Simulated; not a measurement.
# The antisite N_Al in AlN (F-43m) at charge 0, part 2 of 2

How does the lattice of AlN (F-43m) respond to N_Al at charge 0, and which states lie at the filling edge? The model is a cell of 54 host atoms with 1 Al taken out and 1 N put in.

Plane-wave PAW DFT, r2SCAN; relaxation and single points of a defect supercell.

So far. Step 2 (Relaxing the atoms, r2SCAN): Among the atoms that came to bonding distance: N36–N35 1.28 Å (from 1.89).

## (3) Single point on the relaxed structure

Level of this step: plane-wave PAW DFT, r2SCAN; single point of a neutral defect supercell on the structure relaxed with r2SCAN; PAW set soft_1.

The relaxed structure is kept and the sampling changed to a 2×2×2 shifted mesh. This run also reports how far each state near the gap is spread.

The sampling is now a 2×2×2 shifted mesh.

Input file q0.point/input.yaml:

```yaml
crystal:
  checkpoint: "../q0.relax.run"
  host: checkpoint
basis:
  ecutwfc: 500
  xc_grid: 2
hamiltonian:
  xc: r2scan
  pseudopotentials: { kind: paw, paw: { folder: soft_1 } }
kpoints:
  mp_grid: { grid: [2, 2, 2], shift: [0.5, 0.5, 0.5] }
scf:
  occupations: { method: fermi_dirac, width: 0.01 }
  max_iter: 60
output:
  forces: true
  eigenvalues: true
  charged_corrections:
    epsilon: 4.64
    static_epsilon: 8.51
    defect_position: [0.333333, 0.666667, 0.666667]
  eigenstates: { localisation: true }
  populations: true
  band_densities: [{ bands: [v1, v1] }, { bands: [c1, c1] }]
  write_density: true
  write_potential: true
  volumetric_format: npy
  elf: true
checkpoint:
  read: "../q0.relax.run"
  write: "../q0.point.run"
  compress: false
  write_wavefunctions: false
  write_every: 100000
```

Run with:

```console
$ dft run input.yaml --threads 4 --pin off --max-ram 7536MiB --backend cpu --events-out ev --progress --plain --runs-dir out
```

Numbers of over 12 decimals in the logs are rounded to 6 here.

Log:

```text
[...]
Warning: at least one further symmetry operation maps every atom of the structure, as the run holds it, onto an atom to within 2.75e-5 (fractional), and is not used: no operation is sought that the atoms, as the run holds them, miss by more than 2.00e-5, [...]
crystal.checkpoint: the structure is that of <dir>, a `relax` run, at its step 14: its result, under r2scan at a charge of 0 e; 54 atoms read, 0 with a starting moment; crystal.structure_sha256 for this input is
[...]
Crystal: 54 atoms, lattice volume = 563.102 Å³
Basis set: ecut = 500 eV, 14331 PW (Γ), exchange–correlation on 144×144×144 points (8 copies of the dense FFT grid, shifted against one another)
Bands: 163, of which v1, the nominal top of the filled ones, is band 109 counted from 1 (108 counted from 0)
Symmetry: 1 space group operations
[...]
k-points: 4 of 8 (time reversal used)
[...]
Stability of the state it starts from, as read at its close in the unpolarized treatment: not read negative (Ritz values of 1 − χ₀K, real part plus size of imaginary part, from 1.1 to 2.5, by its mixing steps under no symmetry)
[...]
SCF iter   8: F=-24901.879006 eV  HF=-24901.879006 eV  |F-HF|=2.39e-9  |Δ(HF+E_count)|=   1.23e-8  Δρ=2.14e-6  dr2=1.63e-8  dr2_τ=1.77e-9  ethr=4.59e-11  ⟨swp⟩=12.8  Hψ=4176  notcnv=0
SCF 1 converged in 8 iterations: F = -24901.879006 eV  dr2 = 1.63e-8
[...]
SCF converged after 8 iterations
Free energy (F): -24901.879006 eV
[...]
Internal energy: -24901.879006 eV  (E = F + TS)
E sigma→0 (E₀):  -24901.879006 eV
Fermi energy:    8.764318 eV
[...]
--- Forces (eV/Å), atoms counted from 1 ---
  atom   1  Al     0.03746092     0.04442022     0.04283524
  atom   2  N     -0.04536710    -0.04166758    -0.04064666
  [... 2 atoms left out ...]
  atom   5  Al     0.03528517     0.02201792     0.04903425
  [... 11 atoms left out ...]
  atom  17  Al     0.03969384     0.07186970     0.07288264
  atom  18  N     -0.16111432    -0.05095885    -0.05197995
  [... 2 atoms left out ...]
  atom  21  Al     0.04985027     0.02183241     0.03687423
  [... 7 atoms left out ...]
  atom  29  Al     0.07110793     0.03735059     0.07085358
  atom  30  N     -0.05441443    -0.15390533    -0.05268590
  [... 2 atoms left out ...]
  atom  33  Al     0.07339613     0.07213080     0.04080893
  atom  34  N     -0.05415510    -0.05060081    -0.16180682
  atom  35  N      0.04347839     0.03839703     0.04164328
  atom  36  N      0.11357259     0.12037287     0.11513393
  [... 18 atoms left out ...]
  max |Σ_I F_I| component: 1.60e-2 eV/Å
--- Band table (eV) ---
[...]
[... further k-points left out ...]
--- Löwdin populations: 54 sites ---
  site symbol       q [e]
     0     Al      1.8833
     1      N      6.0466
  [... 2 atoms left out ...]
     4     Al      1.8855
  [... 11 atoms left out ...]
    16     Al      1.8851
    17      N      5.9132
  [... 2 atoms left out ...]
    20     Al      1.8855
  [... 7 atoms left out ...]
    28     Al      1.8851
    29      N      5.9129
  [... 2 atoms left out ...]
    32     Al      1.8851
    33      N      5.9132
    34      N      4.9222
    35      N      5.4568
  [... 18 atoms left out ...]
  spilling = 0.008039 (of n_electrons = 218.000000)
--- Band densities, each state counted as filled ---
  window                                       electrons  max residual (eV)  cut levels
  bands: [v1, v1]                               2.000000             2.6e-9           0
  bands: [c1, c1]                               2.000000             2.2e-4           0
```

Elapsed: 39 s, on 4 threads of Arm Neoverse V2, shared host; peak memory 2.5 GiB.

In the SCF lines HF is the Harris–Foulkes energy and dr2 the Hartree energy of the density residual, in eV; the loop may stop once dr2 is under the threshold and the program's other checks hold. Hψ counts applications of the Hamiltonian.

Under r2SCAN at a 2×2×2 shifted mesh the largest force component on this structure is 0.16 eV/Å, so it isn't at rest in these settings.

From eigenstates.tsv, first k-point; energies on the run's zero. The participation number counts the atoms that a state is spread over, of 54; bands count from 0.

| spin | band | energy (eV) | occupation | participation | largest share on | share |
| --- | --- | --- | --- | --- | --- | --- |
| both | 103 | 6.258 | 2.00 | 20.0 | N18 | 0.09 |
| both | 104 | 6.377 | 2.00 | 23.7 | N16 | 0.09 |
| both | 105 | 6.377 | 2.00 | 23.7 | N28 | 0.08 |
| both | 106 | 7.020 | 2.00 | 9.2 | N30 | 0.24 |
| both | 107 | 7.022 | 2.00 | 9.2 | N18 | 0.20 |
| both | 108 | 7.623 | 2.00 | 6.8 | N18 | 0.20 |
| both | 109 | 9.616 | 0.00 | 5.0 | N35 | 0.38 |
| both | 110 | 9.617 | 0.00 | 5.0 | N35 | 0.38 |
| both | 111 | 11.637 | 0.00 | 47.0 | Al23 | 0.03 |
| both | 112 | 11.868 | 0.00 | 47.8 | Al11 | 0.04 |
| both | 113 | 11.868 | 0.00 | 47.8 | Al27 | 0.04 |

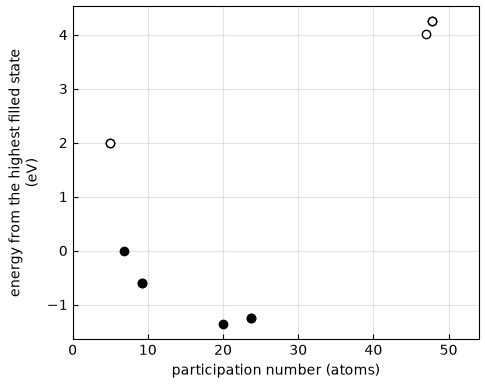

States next to the filling edge at the first k-point: energy against spread. Filled marks are occupied, open marks empty.

Under r2SCAN at the first k-point of a 2×2×2 shifted mesh, the highest filled state is spread over 7 of 54 atoms, and the lowest empty one, 1.99 eV above it, is spread over 5 of 54 atoms.

Valence electrons by atom (Löwdin), nearest atoms first, with the excess over far atoms of the same element, which can also hold differences between inequivalent host sites (the log counts sites from 0):

| atom | distance from the centre (Å) | electrons | excess |
| --- | --- | --- | --- |
| N35 | 0.40 | 4.922 | -1.125 |
| N36 | 1.69 | 5.457 | -0.591 |
| N34 | 2.06 | 5.913 | -0.134 |
| N18 | 2.06 | 5.913 | -0.134 |
| N30 | 2.06 | 5.913 | -0.134 |
| Al33 | 3.06 | 1.885 | -0.002 |
| Al17 | 3.06 | 1.885 | -0.002 |
| Al29 | 3.06 | 1.885 | -0.002 |

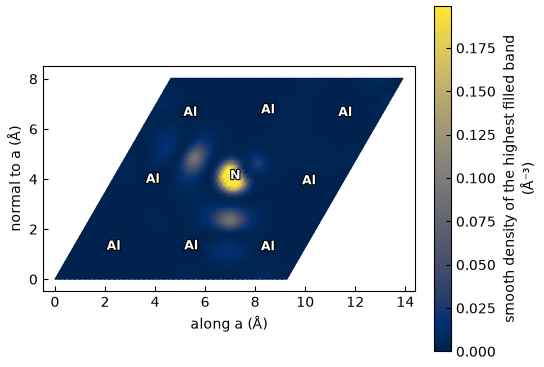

Smooth density of the highest filled band in the ac plane at fractional y = 0.667, through the centre, with atoms of Al and N within 0.45 Å of it.

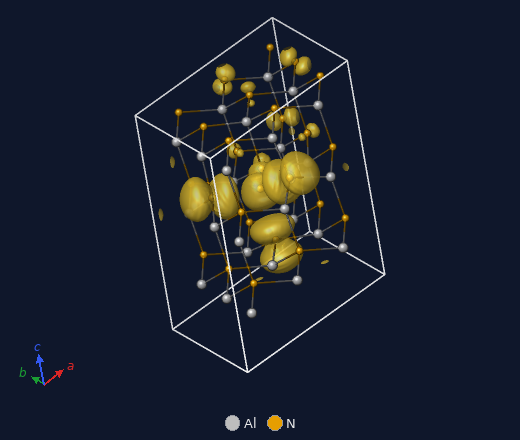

Surface of smooth density of the highest filled band = 0.02 Å⁻³, which holds about 70 % of the integral of its size.

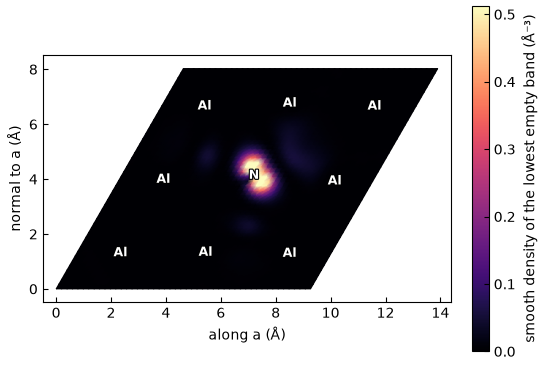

Smooth density of the lowest empty band in the ac plane at fractional y = 0.667, through the centre, with atoms of Al and N within 0.45 Å of it.

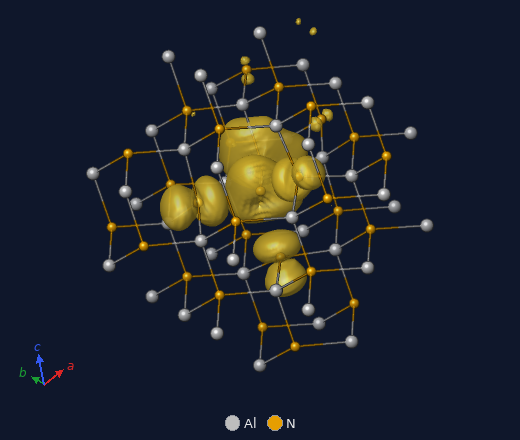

Surface of smooth density of the lowest empty band = 0.018 Å⁻³, which holds about 70 % of the integral of its size. Atoms within 5.5 Å of the centre are drawn.

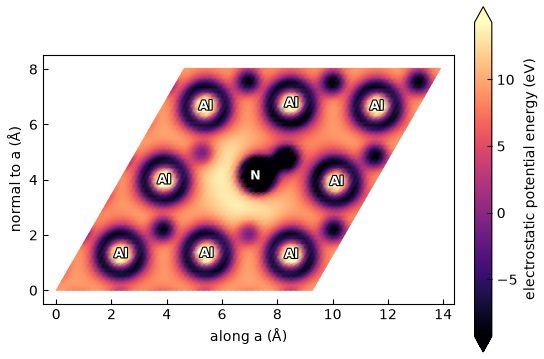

Electrostatic potential energy in the ac plane at fractional y = 0.667, through the centre, with atoms of Al and N within 0.45 Å of it. With pseudopotentials it is smooth inside the atoms' cores, unlike the true potential.

From the caveats of place-levels on the r2SCAN run of this state at a 2×2×2 shifted mesh, each cut to its opening words:

- charge 0: its alignment with the host at atomic sites is doubtful: the mean over the far sites moves by +0.0642 eV from their farther parts to their nearer, more than [...]
- charge 0: its sublattices stand up to 0.0052 Å off the host's, which by the two runs' forces adds about -0.02 eV to its energy against the host's, and moves the band [...]

## (4) Outcome

```json
{
  "charge": "0",
  "total moment": "none, the run has no spin polarisation",
  "energy gained in the first finished relaxation of this state as set up": "2.12 eV, from the randomly displaced start",
  "largest displacement from the ideal sites": "0.40 Å",
  "neighbours of N35": "N 1.28, N 2.22, N 2.22, N 2.22, Al 2.84, Al 2.84, Al 2.84 Å",
  "move of N35 off its site": "0.41 Å",
  "highest filled state at the first k-point": "spread over 7 of 54 atoms",
  "lowest empty state at the first k-point": "1.99 eV above it, spread over 5 of 54 atoms"
}
```

At charge 0 the cell relaxes by 2.12 eV from its start (a figure that depends in part on that start) in its first finished relaxation; after the last one (r2SCAN) atoms stand up to 0.40 Å from the ideal sites; at the first k-point the highest filled state is spread over 7 of 54 atoms and the lowest empty one lies 1.99 eV above it. place-levels (r2SCAN) holds charge 0 at 0 μB, and puts (0/−1) at 2.60 eV above the valence top, with a gap of 3.92 eV. The energy fell by 2.124 eV from the randomly displaced start; against the sites as typed, N35 ends farthest off, by 0.40 Å, once the mean shift is taken out. Limits: r2SCAN makes the gap too small and tends to spread out bound carriers; force components of up to 0.16 eV/Å remain in a run at the final settings.

[Logs are printed without paths, hosts, clocks, repeated set-up lines and the standing remarks that a program may print on its own settings, such as how far it seeks lower states.]

[Hosts, paths, dates, database ids (printed as entryN), source tags and the programs' standing remarks are cut or masked in the printed files.]

[A defect's name tells the site on which it was built; relaxed atoms can leave that site.]

[For some hosts the program warned that the k-mesh of the response run may be too coarse for force constants and the static dielectric constant; such warnings are not shown here.]
